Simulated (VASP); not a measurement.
# A VASP study of InP (rev-vdW-DF2): structure first, properties next

What structure and properties does rev-vdW-DF2 give InP, and how near are they to the measured ones? The steps: relaxing cell and atoms (rev-vdW-DF2), second relaxation, density, ELF and potential (rev-vdW-DF2), band structure (rev-vdW-DF2), density of states (rev-vdW-DF2), elastic constants (rev-vdW-DF2), optical spectrum (rev-vdW-DF2) and vibrations at Γ (rev-vdW-DF2). The start is a cell from a database of measured crystal structures.

Calculated with VASP 6.6.1; rev-vdW-DF2; plane waves and PAW (In_d, P).

**What experiment says.**

For InP, zinc blende (B3) (undoped (001) wafer, vertical gradient freeze, not indented), “Effect of the Indentation Load on the Raman Spectra of the InP Crystal” (2022, pmc:9331096) gives, by confocal micro-Raman, 532 nm: Raman mode (TO) 306.9 ± 0.3 cm⁻¹ [TO mode is forbidden in backscattering from a (001) surface, so the line is weak].

The database entry behind the starting cell differs from later determinations by our own check (0.1 to 0.3 % short, probably kX units), so it need not match the best structure at ambient conditions.

**1. Starting point**

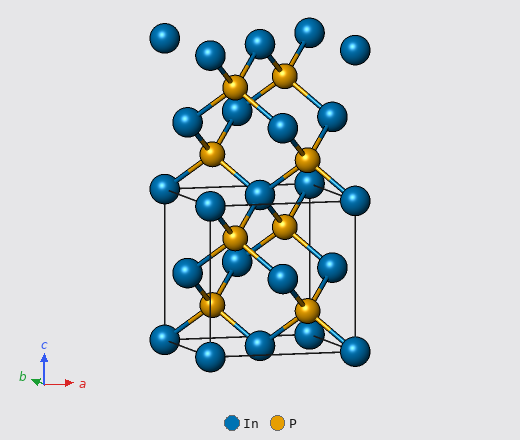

Start, viewed slightly off an axis; indium blue, phosphorus orange. 1×1×2 cells are drawn. This picture shows the conventional cell, with its axes. Bonds to atoms that aren't drawn are left out. Some periodic images of atoms are drawn too.

**2. Relaxing cell and atoms (rev-vdW-DF2)**

Properties are meant for the cell that this level of theory prefers, so cell and atoms are relaxed first (ISIF = 3) until forces and stress are small; EDIFFG sets the threshold. rev-vdW-DF2 revises the exchange of vdW-DF2 for solids. LUSE_VDW switches on a nonlocal correlation term for dispersion.

INCAR reads:

```
SYSTEM = InP
PREC = Accurate
ENCUT = 400
EDIFF = 1E-06
NELM = 100
ISMEAR = 0
SIGMA = 0.05
LREAL = .FALSE.
ALGO = Normal
GGA = MK
AGGAC = 0
LUSE_VDW = .TRUE.
PARAM1 = 0.1234
PARAM2 = 0.711357
ZAB_VDW = -1.8867
LASPH = .TRUE.
NBANDS = 15
LORBIT = 11
LWAVE = .FALSE.
LCHARG = .FALSE.
KPAR = 2
IBRION = 2
NSW = 60
ISIF = 3
EDIFFG = -0.01
```

POSCAR reads:

```
InP
1.0
    0.0000000000      2.9305000000      2.9305000000
    2.9305000000      0.0000000000      2.9305000000
    2.9305000000      2.9305000000      0.0000000000
In P
1 1
Direct
    0.0000000000      0.0000000000      0.0000000000
    0.2500000000      0.2500000000      0.2500000000
```

KPOINTS reads:

```
Automatic mesh
0
Gamma
7 7 7
0 0 0
```

The projector-augmented-wave data sets are In_d and P (PBE family, release 64).

On the command line:

```
> mpirun -np 2 vasp_std
```

Output:

```text
[banner, memory and clock lines left out]
running    2 mpi-ranks, on    1 nodes
 distrk:  each k-point on    1 cores,    2 groups
 distr:  one band on    1 cores,    1 groups

 POSCAR found type information on POSCAR InP
 POSCAR found :  2 types and       2 ions
|                                                                             |
|               ----> ADVICE to this user running VASP <----                  |
|                                                                             |
|     You have switched on vdW-DFT.                                           |
|     This routine was written and supplied by Jiri Klimes. We recommend      |
|     that you carefully read and cite the following publications:            |
|       J. Klimes, D.R. Bowler, A. Michelides                                 |
|          J. Phys.: Cond Matt. 22 022201 (2010)                              |
|       J. Klimes, D.R. Bowler, A. Michelides                                 |
|          Phys. Rev. B. 83, 195131 (2011)                                    |
|     and references therein.                                                 |
|                                                                             |

|                                                                             |
|               ----> ADVICE to this user running VASP <----                  |
|                                                                             |
|     You enforced a specific xc type in the INCAR file but a different       |
|     [... a line on the potential file left out ...]
|     I HOPE YOU KNOW WHAT YOU ARE DOING!                                     |
|                                                                             |

 LDA part: xc-table for (Slater+PW92), standard interpolation
 POSCAR, INCAR and KPOINTS ok, starting setup
 FFT: planning ... GRIDC
 FFT: planning ... GRID_SOFT
 FFT: planning ... GRID
 WAVECAR not read
 entering main loop
       N       E                     dE             d eps       ncg     rms          rms(c)
DAV:   1     0.107773510196E+03    0.10777E+03   -0.73363E+03   607   0.110E+03
DAV:   2     0.219313850786E+01   -0.10558E+03   -0.10131E+03   656   0.283E+02
DAV:   3    -0.464421098417E+01   -0.68373E+01   -0.68029E+01   803   0.759E+01
DAV:   4    -0.481590972230E+01   -0.17170E+00   -0.17166E+00   756   0.129E+01
DAV:   5    -0.482205817004E+01   -0.61484E-02   -0.61483E-02   881   0.201E+00    0.513E+00
DAV:   6    -0.442903387395E+01    0.39302E+00   -0.66617E-01   936   0.138E+01    0.305E+00
DAV:   7    -0.440129711644E+01    0.27737E-01   -0.15943E-01   823   0.328E+00    0.117E+00
DAV:   8    -0.439997382647E+01    0.13233E-02   -0.13822E-02   783   0.149E+00    0.324E-01
DAV:   9    -0.440015047726E+01   -0.17665E-03   -0.11962E-03   799   0.454E-01    0.171E-01
DAV:  10    -0.440020255624E+01   -0.52079E-04   -0.19013E-04   960   0.162E-01    0.109E-01
DAV:  11    -0.440022168106E+01   -0.19125E-04   -0.45482E-05   672   0.820E-02    0.550E-02
DAV:  12    -0.440022120294E+01    0.47812E-06   -0.76067E-06   740   0.295E-02
   1 F= -.44002212E+01 E0= -.44002212E+01  d E =-.440022E+01
 curvature:   0.00 expect dE= 0.000E+00 dE for cont linesearch  0.000E+00
 trial: gam= 0.00000 g(F)=  0.200E-46 g(S)=  0.358E-01 ort = 0.000E+00 (trialstep = 0.100E+01)
 search vector abs. value=  0.358E-01
 bond charge predicted
       N       E                     dE             d eps       ncg     rms          rms(c)
DAV:   1    -0.481054926502E+01   -0.41033E+00   -0.10050E+01   754   0.663E+01    0.391E+00
DAV:   2    -0.447213827541E+01    0.33841E+00   -0.64291E-01   754   0.174E+01    0.150E+00
DAV:   3    -0.441012094665E+01    0.62017E-01   -0.18773E-01   768   0.900E+00    0.734E-01
DAV:   4    -0.441021980992E+01   -0.98863E-04   -0.10559E-02   628   0.953E-01    0.539E-01
DAV:   5    -0.440895994780E+01    0.12599E-02   -0.89271E-04   691   0.315E-01    0.251E-01
DAV:   6    -0.440875126842E+01    0.20868E-03   -0.33747E-04   851   0.191E-01    0.342E-02
DAV:   7    -0.440874824246E+01    0.30260E-05   -0.44999E-05   817   0.103E-01    0.868E-03
DAV:   8    -0.440874790439E+01    0.33806E-06   -0.54679E-06   712   0.470E-02
   2 F= -.44087479E+01 E0= -.44087479E+01  d E =-.852670E-02
 trial-energy change:   -0.008527  1 .order   -0.009027   -0.035838    0.017785
 step:   0.6557(harm=  0.6683)  dis= 0.00000  next Energy=    -4.411830 (dE=-0.116E-01)
 bond charge predicted
       N       E                     dE             d eps       ncg     rms          rms(c)
DAV:   1    -0.446068063976E+01   -0.51932E-01   -0.11208E+00   754   0.204E+01    0.147E+00
DAV:   2    -0.441860961990E+01    0.42071E-01   -0.83215E-02   754   0.690E+00    0.499E-01
DAV:   3    -0.441189848177E+01    0.67111E-02   -0.18467E-02   775   0.290E+00    0.294E-01
DAV:   4    -0.441187092216E+01    0.27560E-04   -0.98367E-04   621   0.285E-01    0.208E-01
DAV:   5    -0.441176218789E+01    0.10873E-03   -0.99823E-05   837   0.100E-01    0.766E-02
DAV:   6    -0.441176177001E+01    0.41788E-06   -0.29944E-05   921   0.669E-02    0.140E-02
DAV:   7    -0.441175984609E+01    0.19239E-05   -0.39105E-06   663   0.237E-02    0.213E-03
DAV:   8    -0.441175977904E+01    0.67042E-07   -0.20554E-07   307   0.934E-03
   3 F= -.44117598E+01 E0= -.44117598E+01  d E =-.115386E-01
 curvature:  -0.33 expect dE=-0.140E-06 dE for cont linesearch -0.140E-06
 trial: gam=-0.00340 g(F)=  0.182E-46 g(S)=  0.418E-06 ort = 0.122E-03 (trialstep = 0.931E+00)
 search vector abs. value=  0.105E-09
 reached required accuracy - stopping structural energy minimisation
```

Wall time 74 s (2 MPI ranks of AMD EPYC 7R43, shared host); peak memory 0.58 GiB; 2.4 min of CPU time.

Lines that name or quote the potential files are left out of all logs, and their timing lines are given in words.

From OUTCAR (step 2):

```text
ion  position               nearest neighbor table
   1  0.000  0.000  0.000-   2 2.54   2 2.54   2 2.54   2 2.54
   2  0.250  0.250  0.250-   1 2.54   1 2.54   1 2.54   1 2.54

  LATTYP: Found a face centered cubic cell.
 ALAT       =     5.8610000000

 Subroutine GETGRP returns: Found 24 space group operations
 (whereof 24 operations were pure point group operations)

The static configuration has the point symmetry T_d .

 Found     20 irreducible k-points:

   k-points           NKPTS =     20   k-points in BZ     NKDIM =     20   number of bands    NBANDS=     15

   dimension x,y,z NGX =    28 NGY =   28 NGZ =   28
   dimension x,y,z NGXF=    56 NGYF=   56 NGZF=   56

   ENCUT  =  400.0 eV  29.40 Ry    5.42 a.u.   6.76  6.76  6.76*2*pi/ulx,y,z

   NELECT =      18.0000    total number of electrons

 k-points in reciprocal lattice and weights: Automatic mesh
   0.00000000  0.00000000  0.00000000       0.003
   0.14285714  0.00000000  0.00000000       0.023
   0.28571429  0.00000000  0.00000000       0.023
   0.42857143  0.00000000  0.00000000       0.023
   0.14285714  0.14285714  0.00000000       0.017
   0.28571429  0.14285714  0.00000000       0.070
   0.42857143  0.14285714  0.00000000       0.070
  -0.42857143  0.14285714  0.00000000       0.070
  -0.28571429  0.14285714  0.00000000       0.070
[...]
-0.42857143  0.42857143  0.14285714       0.070
  -0.28571429  0.42857143  0.14285714       0.070

 average (electrostatic) potential at core
       1 -95.9742       2 -83.2653

 E-fermi :   4.9695

 k-point     1 :       0.0000    0.0000    0.0000
  band No.  band energies     occupation
    ...
      5      -9.2489      2.00000
      6      -6.5551      2.00000
      7       4.7576      2.00000
      8       4.7576      2.00000
      9       4.7576      2.00000
     10       5.1638      0.00000
     11       8.8022      0.00000
     12       8.8022      0.00000
     13       8.8022      0.00000
     14      13.0331      0.00000
    ...

 k-point     2 :       0.1429    0.0000    0.0000
  band No.  band energies     occupation
    ...
      5      -9.2486      2.00000
      6      -6.3351      2.00000
      7       2.9055      2.00000
      8       4.5337      2.00000
      9       4.5337      2.00000
     10       6.2753      0.00000
     11       8.9936      0.00000
     12       9.1351      0.00000
     13       9.1351      0.00000
     14      13.4401      0.00000
    ...

 k-point     3 :       0.2857    0.0000    0.0000
  band No.  band energies     occupation
    ...
      5      -9.2450      2.00000
      6      -5.7381      2.00000
      7       0.8536      2.00000
      8       4.1287      2.00000
      9       4.1287      2.00000
     10       6.3130      0.00000
     11       9.5396      0.00000
     12       9.5396      0.00000
     13      10.3027      0.00000
     14      13.4539      0.00000
    ...

Total vdW correction in eV:      3.0365846

  Total        0.0024039      0.0024039      0.0024039     -0.0000000      0.0000000     -0.0000000
  in kB        0.0740215      0.0740215      0.0740215     -0.0000000      0.0000000     -0.0000000
  external PRESSURE =       0.0740215 kB  Pullay stress =       0.0000000 kB

  energy-cutoff  :      400.00
  volume of cell :       52.03
      direct lattice vectors                 reciprocal lattice vectors
    -0.000000000  2.963118480  2.963118480    -0.168741143  0.168741143  0.168741143
     2.963118480  0.000000000  2.963118480     0.168741143 -0.168741143  0.168741143
     2.963118480  2.963118480  0.000000000     0.168741143  0.168741143 -0.168741143

 POSITION                                       TOTAL-FORCE (eV/Angst)
 -----------------------------------------------------------------------------------
      0.00000      0.00000      0.00000        -0.000000     -0.000000     -0.000000
      1.48156      1.48156      1.48156         0.000000      0.000000      0.000000
 -----------------------------------------------------------------------------------
    total drift:                                0.000000      0.000000      0.000000

  FREE ENERGIE OF THE ION-ELECTRON SYSTEM (eV)
  ---------------------------------------------------
  free  energy   TOTEN  =        -4.4117597790 eV

  energy  without entropy=       -4.4117597790  energy(sigma->0) =       -4.41175978

Total vdW correction in eV:      3.0365858

 reached required accuracy - stopping structural energy minimisation

 total charge
# of ion       s       p       d       tot
------------------------------------------
    1        0.827   0.738   9.896  11.461
    2        1.033   1.470   0.000   2.503
--------------------------------------------------
tot          1.860   2.208   9.896  13.964

[... 3 further parts left out ...]
```

CONTCAR:

```
InP
   1.00000000000000
    -0.0000000000000000    2.9631184801430277    2.9631184801430277
     2.9631184801430277    0.0000000000000000    2.9631184801430277
     2.9631184801430277    2.9631184801430277    0.0000000000000000
  In              P
     1     1
Direct
     0.0000000000000000    0.0000000000000000    0.0000000000000000
     0.2500000000000000    0.2500000000000000    0.2500000000000000
```

The gap is read on the k-mesh alone, so it is an upper bound where the band edges lie off the mesh. The PAW data sets were made with PBE, which is usual practice but a small mismatch for other functionals. The run keeps the 24 symmetry operations of its start, so it cannot find a distortion of lower symmetry.

The steps of the relaxation:

| step | energy less that of the first step (eV) | largest force (eV/Å) | pressure (GPa) | volume (Å³) |
| --- | --- | --- | --- | --- |
| 1 | 0.0000 | 0.0000 | 2.24 | 50.33 |
| 2 | -0.0085 | 0.0000 | -1.06 | 52.94 |
| 3 | -0.0115 | 0.0000 | 0.01 | 52.03 |

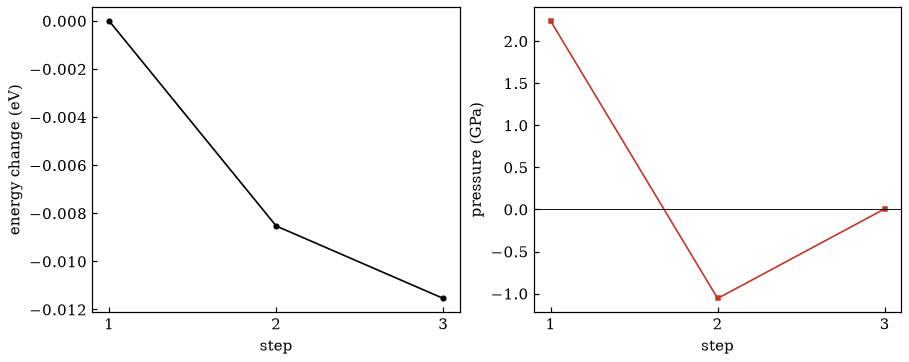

Energy and pressure along the relaxation.

| conventional cell, symmetrised | before | after | change |
| --- | --- | --- | --- |
| a (Å) | 5.861 | 5.926 | +1.1 % |
| b (Å) | 5.861 | 5.926 | +1.1 % |
| c (Å) | 5.861 | 5.926 | +1.1 % |
| volume (Å³/atom) | 25.17 | 26.02 | +3.4 % |

Final coordinates:

```cif
data_structure
_symmetry_space_group_name_H-M 'P 1'
_symmetry_Int_Tables_number 1
_cell_length_a 4.1905
_cell_length_b 4.1905
_cell_length_c 4.1905
_cell_angle_alpha 60.000
_cell_angle_beta 60.000
_cell_angle_gamma 60.000
_cell_volume 52.03
loop_
_atom_site_label
_atom_site_type_symbol
_atom_site_fract_x
_atom_site_fract_y
_atom_site_fract_z
_atom_site_occupancy
In1 In 0.00000 0.00000 0.00000 1
P2 P 0.25000 0.25000 0.25000 1
```

Numbers from this step:

* electrons: 18
* bands: 15
* irreducible k-points: 20
* symmetry operations: 24
* free energy (TOTEN): -4.412 eV
* Fermi energy: 4.970 eV
* pressure: 0.007402 GPa
* metallic: no
* valence top at k: 0, 0, 0
* conduction bottom at k: 0, 0, 0
* least direct gap at k: 0, 0, 0
* SCF cycles over all ionic steps: 28
* gap on the k-mesh: 0.4062 eV
* least direct gap on the k-mesh: 0.4062 eV

It ends with forces that vanish by symmetry and a pressure of 0.01 GPa. The volume lies +3.4 % from that of the database's start.

**3. Second relaxation**

The basis stayed that of the start cell while the cell moved. A rerun from the cell reached resets it; the error of the finite cutoff stays.

INCAR is that of step 2.

POSCAR reads:

```
InP
1.0
    0.0000000000      2.9631184801      2.9631184801
    2.9631184801      0.0000000000      2.9631184801
    2.9631184801      2.9631184801      0.0000000000
In P
1 1
Direct
    0.0000000000      0.0000000000      0.0000000000
    0.2500000000      0.2500000000      0.2500000000
```

KPOINTS is that of step 2.

On the command line:

```
> mpirun -np 2 vasp_std
```

Output:

```text
[banner, memory and clock lines left out]
running    2 mpi-ranks, on    1 nodes
 distrk:  each k-point on    1 cores,    2 groups
 distr:  one band on    1 cores,    1 groups

 POSCAR found type information on POSCAR InP
 POSCAR found :  2 types and       2 ions
 [... a notice as in an earlier step ...]

 [... a notice as in an earlier step ...]

 LDA part: xc-table for (Slater+PW92), standard interpolation
 POSCAR, INCAR and KPOINTS ok, starting setup
 FFT: planning ... GRIDC
 FFT: planning ... GRID_SOFT
 FFT: planning ... GRID
 WAVECAR not read
 entering main loop
       N       E                     dE             d eps       ncg     rms          rms(c)
DAV:   1     0.108979688157E+03    0.10898E+03   -0.72285E+03   600   0.110E+03
DAV:   2     0.250281086852E+01   -0.10648E+03   -0.10222E+03   663   0.281E+02
DAV:   3    -0.461026198519E+01   -0.71131E+01   -0.70827E+01   782   0.768E+01
DAV:   4    -0.481135485649E+01   -0.20109E+00   -0.20104E+00   798   0.137E+01
DAV:   5    -0.481861256284E+01   -0.72577E-02   -0.72576E-02   905   0.213E+00    0.484E+00
DAV:   6    -0.443752252240E+01    0.38109E+00   -0.66462E-01   914   0.133E+01    0.288E+00
DAV:   7    -0.441333461380E+01    0.24188E-01   -0.14774E-01   822   0.302E+00    0.113E+00
DAV:   8    -0.441212145772E+01    0.12132E-02   -0.12310E-02   790   0.139E+00    0.286E-01
DAV:   9    -0.441230418974E+01   -0.18273E-03   -0.11410E-03   775   0.446E-01    0.158E-01
DAV:  10    -0.441235360584E+01   -0.49416E-04   -0.17319E-04   991   0.140E-01    0.105E-01
DAV:  11    -0.441237306609E+01   -0.19460E-04   -0.34150E-05   672   0.659E-02    0.384E-02
DAV:  12    -0.441237218852E+01    0.87757E-06   -0.70760E-06   803   0.347E-02
   1 F= -.44123722E+01 E0= -.44123722E+01  d E =-.441237E+01
 curvature:   0.00 expect dE= 0.000E+00 dE for cont linesearch  0.000E+00
 trial: gam= 0.00000 g(F)=  0.142E-45 g(S)=  0.282E-05 ort = 0.000E+00 (trialstep = 0.100E+01)
 search vector abs. value=  0.282E-05
 reached required accuracy - stopping structural energy minimisation
```

It took 27 s on 2 MPI ranks; peak memory 0.56 GiB.

OUTCAR, selected parts (step 3):

```text
  LATTYP: Found a face centered cubic cell.
 ALAT       =     5.9262369602

The static configuration has the point symmetry T_d .

 Found     20 irreducible k-points:

   ENCUT  =  400.0 eV  29.40 Ry    5.42 a.u.   6.83  6.83  6.83*2*pi/ulx,y,z

   NELECT =      18.0000    total number of electrons

 E-fermi :   4.9692

 k-point     1 :       0.0000    0.0000    0.0000
  band No.  band energies     occupation
    ...
      5      -9.2491      2.00000
      6      -6.5553      2.00000
      7       4.7573      2.00000
      8       4.7573      2.00000
      9       4.7573      2.00000
     10       5.1636      0.00000
     11       8.8022      0.00000
     12       8.8022      0.00000
     13       8.8022      0.00000
     14      13.0328      0.00000
    ...

 k-point     2 :       0.1429    0.0000    0.0000
  band No.  band energies     occupation
    ...
      5      -9.2488      2.00000
      6      -6.3353      2.00000
      7       2.9053      2.00000
      8       4.5334      2.00000
      9       4.5334      2.00000
     10       6.2751      0.00000
     11       8.9934      0.00000
     12       9.1351      0.00000
     13       9.1351      0.00000
     14      13.4400      0.00000
    ...

Total vdW correction in eV:      3.0366265

  Total        0.0062434      0.0062434      0.0062434      0.0000000      0.0000000     -0.0000000
  in kB        0.1922443      0.1922443      0.1922443      0.0000000      0.0000000     -0.0000000
  external PRESSURE =       0.1922443 kB  Pullay stress =       0.0000000 kB

  energy-cutoff  :      400.00
  volume of cell :       52.03
      direct lattice vectors                 reciprocal lattice vectors
     0.000000000  2.963118480  2.963118480    -0.168741143  0.168741143  0.168741143
     2.963118480  0.000000000  2.963118480     0.168741143 -0.168741143  0.168741143
     2.963118480  2.963118480  0.000000000     0.168741143  0.168741143 -0.168741143

 POSITION                                       TOTAL-FORCE (eV/Angst)
 -----------------------------------------------------------------------------------
      0.00000      0.00000      0.00000         0.000000      0.000000      0.000000
      1.48156      1.48156      1.48156        -0.000000     -0.000000     -0.000000
 -----------------------------------------------------------------------------------
    total drift:                               -0.000000     -0.000000     -0.000000

  FREE ENERGIE OF THE ION-ELECTRON SYSTEM (eV)
  ---------------------------------------------------
  free  energy   TOTEN  =        -4.4123721885 eV

  energy  without entropy=       -4.4123721885  energy(sigma->0) =       -4.41237219

Total vdW correction in eV:      3.0365642

[... 6 parts as in an earlier step ...]

[... 6 further parts left out ...]
```

Little changed from the start: no atom moved by 0.005 Å and no cell edge by 0.1 %.

This step gave:

- Fermi energy: 4.969 eV
- pressure: 0.01922 GPa
- SCF cycles over all ionic steps: 12
- gap on the k-mesh: 0.4063 eV
- least direct gap on the k-mesh: 0.4063 eV

It ends with forces that vanish by symmetry and a pressure of 0.02 GPa. The volume moved by under 0.01 %: the run met its threshold at the first step.

(Part 1 of 4 ends here.)

[Lines on the potential files, build, host, timing and source positions are cut from VASP's logs without a mark.]

[Logs are printed without paths, hosts, clocks, repeated set-up lines and the standing remarks that a program may print on its own settings, such as how far it seeks lower states.]

[Hosts, paths, dates, database ids (printed as entryN), source tags and the programs' standing remarks are cut or masked in the printed files.]

[A measured line is paired with the nearest computed mode of its activity, which favours agreement.]

[In band tables of VASP the shares of atoms and orbitals are scaled to a sum of 1 inside the atoms' spheres.]
